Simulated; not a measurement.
# NbP: zone-centre modes as displacements

NbP in the tetragonal space group I4₁md; a = 3.321 Å and c = 11.284 Å. The arrows show how the atoms move in three of the vibrations at the zone centre; half a period later all arrows turn round. Modes computed with PBEsol by linear response (a plane-wave cutoff of 420 eV and 22 × 22 × 22 k-points), at the computed lattice constants.

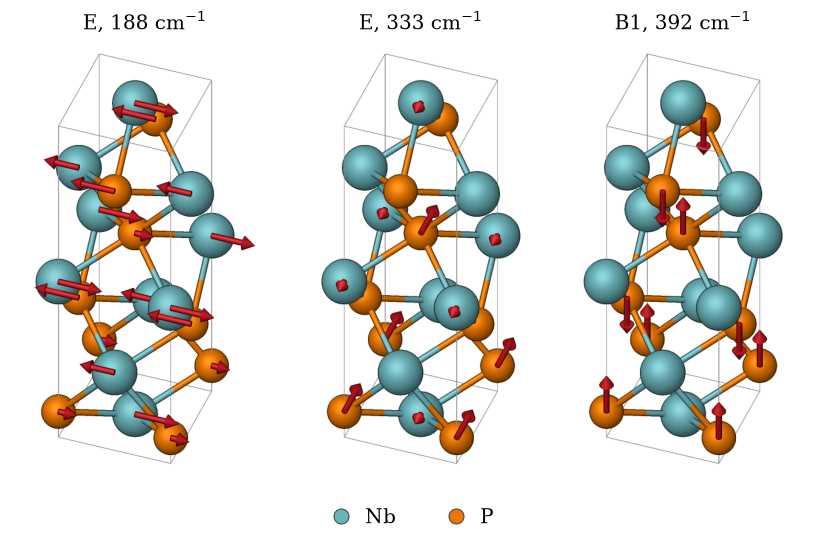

- The E mode at 188 cm⁻¹ is twofold, so the motion can also point elsewhere; in it Nb has 80 % of the kinetic energy.
- The E mode at 333 cm⁻¹ is twofold, so the motion can also point elsewhere; in it P has 72 % of the kinetic energy.
- The B1 mode at 392 cm⁻¹: the Nb atoms stay at rest and the P atoms move.

Measured cost: 28 min on 4 threads of Intel Xeon at 2.50GHz (Skylake/Cascade Lake), shared host (DFPT phonons, PBEsol, NbP, 4 atoms, k-mesh 22×22×22, cutoff 420 eV).
